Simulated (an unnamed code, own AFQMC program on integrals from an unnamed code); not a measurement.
# NHO (triplet): AFQMC on the coupled-cluster ladder at scale of all distances = 1.725, cc-pVDZ, part 2 of 2

unnamed code, Gaussian basis, and an in-house AFQMC program on its integrals; all values are calculated; cc-pVDZ, frozen cores. Earlier steps stand in the parts before.

**12. CCSD(T) on ROHF**

in.yaml

```yaml
crystal:
  periodic: [false, false, false]
  atoms:
    - {symbol: N, position_ang: [0.000000, -0.101791, 1.253921]}
    - {symbol: O, position_ang: [0.000000, 0.173093, -0.989115]}
    - {symbol: H, position_ang: [0.000000, -1.333043, -1.724363]}
basis:
  gaussian: {orbitals: cc-pVDZ}
magnetization: {spin_polarized: false, initial_magnetization: 2}
correlation: {method: ccsd_t, electrons: outside_noble_gas, hamiltonian_folder: ham}
```

On the command line:

```bash
$ dft run in.yaml --threads 1 --pin off --events-out ev --progress --plain --max-ram 1382MiB
```

Output (excerpt; [...] marks lines left out):

```text
Functional definition: HF
  name "HF"
  cite "Fock, Z. Phys. 61, 126 (1930) doi:10.1007/BF01340294"
  parent pbe
[...]
313 factors; integrals over basis functions are off by at most 1.1e-3 eV
[...]
mean field -3523.69391138 eV, -129.4933627978 hartree, gradient 9.7e-7 eV, S^2 2.000000; 41 other end points of the search recorded, 0 dependent functions left out
[...]
determinant -3523.69391138 eV, -129.4933627978 hartree, with singles and doubles -3532.52830152 eV, -129.8180206470 hartree
determinant -3523.65304677 eV, -129.4918610511 hartree, with singles and doubles -3532.45021107 eV, -129.8151508762 hartree
determinant -3523.46907807 eV, -129.4851003259 hartree, with singles and doubles -3532.16728861 eV, -129.8047536674 hartree
determinant -3523.40272316 eV, -129.4826618280 hartree, with singles and doubles -3532.14858580 eV, -129.8040663520 hartree
[...]
determinant -3520.37363907 eV, -129.3713450408 hartree, with singles and doubles -3527.58809753 eV, -129.6364714993 hartree
determinant -3523.05872760 eV, -129.4700202245 hartree, with singles and doubles -3535.20217121 eV, -129.9162835458 hartree
unrestricted determinant -3528.89865077 eV, -129.6846334422 hartree, S^2 3.6969
2 core orbitals not correlated: weight in the atoms' cores, before any rotation towards them, 1.000 or more for the frozen orbitals, at most 0.000 for the correlated occupied ones
reference -3523.05872760 eV, -129.4700202245 hartree; 7, 5 occupied and 24, 26 virtual orbitals, 313 factors
second order -10.37912796 eV of doubles, -0.13262992 eV of singles
cycle   1  -12.14344450 eV  change   -9.0e-7 eV  update   2.8e-6
cycle   2  -12.14344236 eV  change    2.1e-6 eV  update   2.4e-6
perturbative correction -0.50847815 eV, -0.0186862274 hartree
WARN: the results are in doubt because among natural orbitals full CI differs from the method by +0.088 eV
Total energy: -3535.71064811 eV, -129.9349697274 hartree
In doubt: among natural orbitals full CI differs from the method by +0.088 eV
```

Wall time 7.5 s (1 thread of Arm Neoverse V2, shared host).

From the report: correlation -12.6519 eV; T1 0.156; largest double amplitude 0.21. The program marks this result as in doubt; its last lines say why.

This run also writes the integrals to the folder ham.

**13. CCSDT(Q) on ROHF**

in.yaml: that of step 12 with these lines changed.

```diff
@@ -9,2 +9,2 @@
 magnetization: {spin_polarized: false, initial_magnetization: 2}
-correlation: {method: ccsd_t, electrons: outside_noble_gas, hamiltonian_folder: ham}
+correlation: {method: ccsdt_q, electrons: outside_noble_gas}
```

Same command.

Output (excerpt; [...] marks lines left out):

```text
Functional definition: HF
  name "HF"
  cite "Fock, Z. Phys. 61, 126 (1930) doi:10.1007/BF01340294"
  parent pbe
[...]
535 factors; integrals over basis functions are off by at most 2.3e-7 eV
[...]
mean field -3523.69395646 eV, -129.4933644545 hartree, gradient 9.7e-7 eV, S^2 2.000000; 41 other end points of the search recorded, 0 dependent functions left out
[...]
determinant -3523.69395646 eV, -129.4933644545 hartree, with singles and doubles -3532.52835877 eV, -129.8180227510 hartree
determinant -3523.65309293 eV, -129.4918627474 hartree, with singles and doubles -3532.45026496 eV, -129.8151528564 hartree
determinant -3523.46912356 eV, -129.4851019977 hartree, with singles and doubles -3532.16734078 eV, -129.8047555847 hartree
determinant -3523.40277230 eV, -129.4826636338 hartree, with singles and doubles -3532.14864392 eV, -129.8040684878 hartree
[...]
determinant -3520.37370340 eV, -129.3713474050 hartree, with singles and doubles -3527.58815842 eV, -129.6364737369 hartree
determinant -3523.05875939 eV, -129.4700213926 hartree, with singles and doubles -3535.20222185 eV, -129.9162854068 hartree
unrestricted determinant -3528.89869905 eV, -129.6846352167 hartree, S^2 3.6969
2 core orbitals not correlated: weight in the atoms' cores, before any rotation towards them, 1.000 or more for the frozen orbitals, at most 0.000 for the correlated occupied ones
reference -3523.05875939 eV, -129.4700213926 hartree; 7, 5 occupied and 24, 26 virtual orbitals, 535 factors
second order -10.37917420 eV of doubles, -0.13262995 eV of singles
cycle   1  -12.14345983 eV  change    2.6e-6 eV  update   5.3e-2
[...]
cycle  55  -12.72678975 eV  change   -1.0e-6 eV  update   5.9e-7
perturbative correction -0.08156139 eV, -0.0029973259 hartree
WARN: these amplitudes may be one of several solutions (largest doubles amplitude 0.42, level shift 5.32 eV)
Total energy: -3535.86711053 eV, -129.9407196152 hartree
```

It took 47 s on 1 thread of Arm Neoverse V2, shared host; peak memory 0.44 GiB.

From the report: correlation -12.8084 eV; T1 0.091; largest double amplitude 0.42. The report flags that the cluster equations may have other roots.

**14. Phaseless AFQMC, CISD trial on ROHF**

It reads the integrals that the CCSD(T) run on this determinant wrote.

On the command line:

```bash
$ afqmc ham --method phaseless --trial cisd --walkers 60 --populations 1 --least-time 40 --time-step 0.005 --steps-per-block 50 --equilibration-blocks 40 --max-blocks 300 --target-error 0.00084 --factor-cut 1e-05 --start spin_pure --seed 8970 --release-times 0.24,0.51,0.99,1.62,2.4 --release-step 0.03 --release-every 4 --taylor-order 6
```

Output:

```text
orbitals 31  electrons 7 5  factors 197 of 313
reference energy -129.47002022 Eh
CCSD correlation -0.44626276 Eh in 28 cycles, weight of the determinant in the CISD state 0.4872
energy of the start -129.916281 Eh
 block  time / (1/Eh)  mean weight  energy / Eh
     1     0.250  0.9999  -129.903997
     2     0.500  0.9991  -129.905157
     3     0.750  1.0007  -129.906835
     4     1.000  1.0006  -129.907233
     5     1.250  0.9998  -129.908103
     6     1.500  0.9954  -129.916348
     7     1.750  1.0004  -129.923102
     8     2.000  0.9983  -129.917646
     9     2.250  0.9974  -129.926030
    10     2.500  1.0009  -129.935514
    17     4.250  1.0023  -130.009898
    25     6.250  1.0000  -129.913477
    33     8.250  0.9981  -129.921201
    41    10.250  0.9965  -129.917151
    49    12.250  1.0022  -129.936919
    57    14.250  1.0001  -129.927727
    65    16.250  1.0002  -129.911006
    73    18.250  1.0003  -129.907581
    81    20.250  0.9988  -129.925526
    89    22.250  0.9992  -129.924617
    97    24.250  0.9992  -129.912192
   105    26.250  0.9996  -129.936485
   113    28.250  0.9992  -129.906883
   121    30.250  0.9899  -129.919244
   129    32.250  1.0016  -129.931720
   137    34.250  0.9985  -129.921861
   145    36.250  0.9999  -129.901340
   153    38.250  0.9957  -130.006989
   161    40.250  0.9990  -129.922736
   169    42.250  1.0036  -129.966485
   177    44.250  1.0019  -129.938358
   185    46.250  0.9998  -129.903514
   193    48.250  1.0007  -129.915961
   201    50.250  0.9977  -129.899278
   209    52.250  0.9939  -129.938815
   217    54.250  1.0020  -129.950670
   225    56.250  1.0016  -129.935139
   233    58.250  1.0012  -129.938286
   241    60.250  0.9991  -129.926820
   249    62.250  1.0015  -129.907907
   257    64.250  1.0017  -129.908591
   265    66.250  1.0029  -129.927690
   273    68.250  1.0034  -129.910094
   281    70.250  1.0029  -129.967281
   289    72.250  0.9963  -129.921921
   297    74.250  1.0009  -129.957320
   305    76.250  1.0008  -129.904505
   313    78.250  0.9984  -129.917649
   321    80.250  0.9999  -129.905759
   329    82.250  0.9985  -129.916546
   337    84.250  0.9988  -129.897046
blocks merged  error / Eh  count
     1  0.001131  300
     2  0.001316  150
     4  0.001551  75
     8  0.001837  37
    16  0.002235  18
    32  0.002518  9
released: time / (1/Eh)  energy / Eh  error  mean overlap
  0.24  -129.928492  0.002343  0.9973
  0.51  -129.927279  0.002304  1.0044
  0.99  -129.935794  0.002519  0.9935
  1.62  -129.936867  0.004243  0.9730
  2.40  -129.924920  0.006204  0.9753
energy -129.925258 +/- 0.002235 Eh
```

Hardware: 1 thread of Arm Neoverse V2, shared host.

Energy -3535.4464 ± 0.0608 eV. Caveats: constraint bias not in the error; error above the target; large difference.

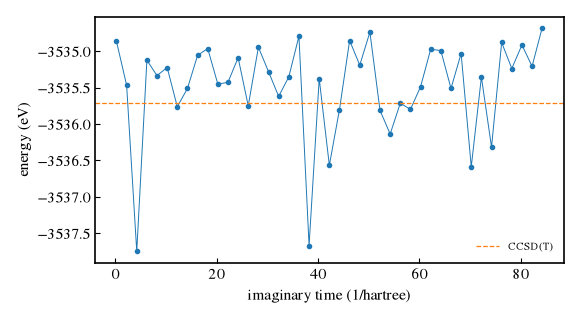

Block energies along the walk.

**15. Phaseless AFQMC, single-determinant trial on ROHF**

It reads the integrals that the CCSD(T) run on this determinant wrote.

On the command line:

```bash
$ afqmc ham --method phaseless --trial hf --walkers 120 --populations 1 --least-time 40 --time-step 0.005 --steps-per-block 20 --equilibration-blocks 160 --max-blocks 600 --target-error 0.00252 --factor-cut 1e-05 --start spin_pure --seed 7112 --taylor-order 6
```

Output:

```text
orbitals 31  electrons 7 5  factors 197 of 313
reference energy -129.47002022 Eh
CCSD correlation -0.44626276 Eh in 28 cycles, weight of the determinant in the CISD state 0.4872
energy of the start -129.470028 Eh
 block  time / (1/Eh)  mean weight  energy / Eh
     1     0.100  1.0027  -129.564112
     2     0.200  1.0020  -129.642702
     3     0.300  1.0025  -129.682701
     4     0.400  1.0026  -129.727823
     5     0.500  1.0000  -129.755700
     6     0.600  1.0024  -129.777626
     7     0.700  1.0011  -129.770269
     8     0.800  1.0007  -129.784306
     9     0.900  1.0013  -129.791939
    10     1.000  1.0015  -129.784122
    20     2.000  0.9994  -129.809370
    39     3.900  1.0016  -129.929702
    58     5.800  1.0027  -129.870627
    77     7.700  0.9983  -129.840039
    96     9.600  1.0027  -129.972174
   115    11.500  0.9980  -129.866541
   134    13.400  0.9991  -129.922546
   153    15.300  0.9991  -129.949092
   172    17.200  1.0005  -129.890186
   191    19.100  1.0046  -129.888572
   210    21.000  1.0010  -129.851837
   229    22.900  1.0003  -129.805406
   248    24.800  1.0005  -129.877847
   267    26.700  0.9981  -129.842197
   286    28.600  1.0019  -129.844763
   305    30.500  1.0017  -129.851370
   324    32.400  0.9995  -129.821259
   343    34.300  1.0019  -129.881695
   362    36.200  1.0001  -129.862999
   381    38.100  1.0018  -129.857061
   400    40.000  1.0026  -129.894113
   419    41.900  0.9998  -129.799975
   438    43.800  0.9980  -129.811066
   457    45.700  1.0004  -129.833345
   476    47.600  0.9979  -129.835767
   495    49.500  1.0005  -129.915099
   514    51.400  1.0002  -129.838101
   533    53.300  0.9950  -129.752971
   552    55.200  0.9995  -129.840387
   571    57.100  0.9907  -129.817274
   590    59.000  0.9977  -129.865883
   609    60.900  0.9988  -129.826494
   628    62.800  0.9972  -129.816804
   647    64.700  1.0052  -129.921316
   666    66.600  0.9998  -129.800481
   685    68.500  0.9990  -129.834848
   704    70.400  1.0038  -129.886666
   723    72.300  1.0028  -129.858478
   742    74.200  1.0039  -129.955492
blocks merged  error / Eh  count
     1  0.001985  600
     2  0.002592  300
     4  0.003190  150
     8  0.003880  75
    16  0.004617  37
    32  0.005472  18
    64  0.007186  9
energy -129.859991 +/- 0.005472 Eh
```

Energy -3533.6704 ± 0.1489 eV. Caveats: constraint bias not in the error; error above the target; large difference. The error still grows with block length (0.1256 to 0.1956 eV), so the bar may be too small.

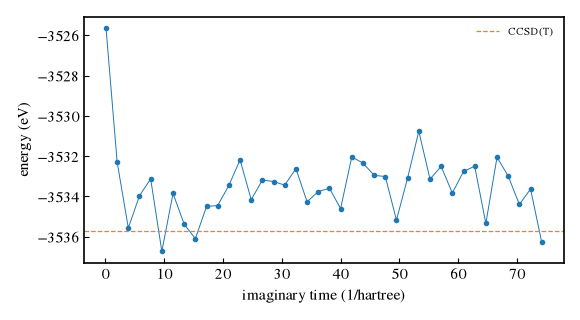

Block energies along the walk.

**16. All levels side by side**

On the UHF determinant, counted from CCSDT(Q) (a yardstick, not exact):

| level | energy (eV) | from CCSDT(Q) (kcal/mol) | statistical error (kcal/mol) |
| --- | --- | --- | --- |
| HF | -3528.8987 | +158.38 |  |
| MP2 | -3534.0406 | +39.80 |  |
| CCSD | -3535.4469 | +7.37 |  |
| CCSD(T) | -3535.6253 | +3.26 |  |
| CCSDT(Q) | -3535.7667 | 0.00 |  |
| Phaseless AFQMC, CISD trial, step 0.005, 60 walkers | -3535.8126 | -1.06 | 0.51 |
| Phaseless AFQMC, single-determinant trial, step 0.005, 120 walkers | -3535.8586 | -2.12 | 1.45 |

On the ROHF determinant, counted from CCSDT(Q) (a yardstick, not exact):

| level | energy (eV) | from CCSDT(Q) (kcal/mol) | statistical error (kcal/mol) |
| --- | --- | --- | --- |
| HF | -3523.0587 | +295.37 |  |
| MP2 | -3533.5705 | +52.96 |  |
| CCSD | -3535.2022 | +15.33 |  |
| CCSD(T) | -3535.7106 | +3.61 |  |
| CCSDT(Q) | -3535.8671 | 0.00 |  |
| Phaseless AFQMC, CISD trial, step 0.005, 60 walkers | -3535.4464 | +9.70 | 1.40 |
| Phaseless AFQMC, single-determinant trial, step 0.005, 120 walkers | -3533.6704 | +50.66 | 3.43 |

The functionals' totals stand on their own zeros and serve differences with other points: PBE -3539.589 eV; r2SCAN -3541.921 eV; PBE0 -3539.574 eV; B3LYP -3543.516 eV; wB97M-V -3542.237 eV; B2PLYP -3540.342 eV.

**17. What came out**

The summary covers parts 1 to 2.

```
                                                       quantity                   value
                                   CCSD(T) on UHF from CCSDT(Q)          +3.26 kcal/mol
               Phaseless AFQMC, CISD trial on UHF from CCSDT(Q)   -1.06 ± 0.51 kcal/mol
 Phaseless AFQMC, single-determinant trial on UHF from CCSDT(Q)   -2.12 ± 1.45 kcal/mol
                                  CCSD(T) on ROHF from CCSDT(Q)          +3.61 kcal/mol
              Phaseless AFQMC, CISD trial on ROHF from CCSDT(Q)   +9.70 ± 1.40 kcal/mol
Phaseless AFQMC, single-determinant trial on ROHF from CCSDT(Q)  +50.66 ± 3.43 kcal/mol
```

On UHF the phaseless walk with the CISD trial lies -1.06 kcal/mol from CCSDT(Q), within three error bars. On ROHF the phaseless walk with the CISD trial lies +9.70 kcal/mol from CCSDT(Q), 7 times its error bar. A single-determinant trial moves the result by +40.96 kcal/mol. Error bars are statistical and leave out the constraint, the time step and what remains of the start.
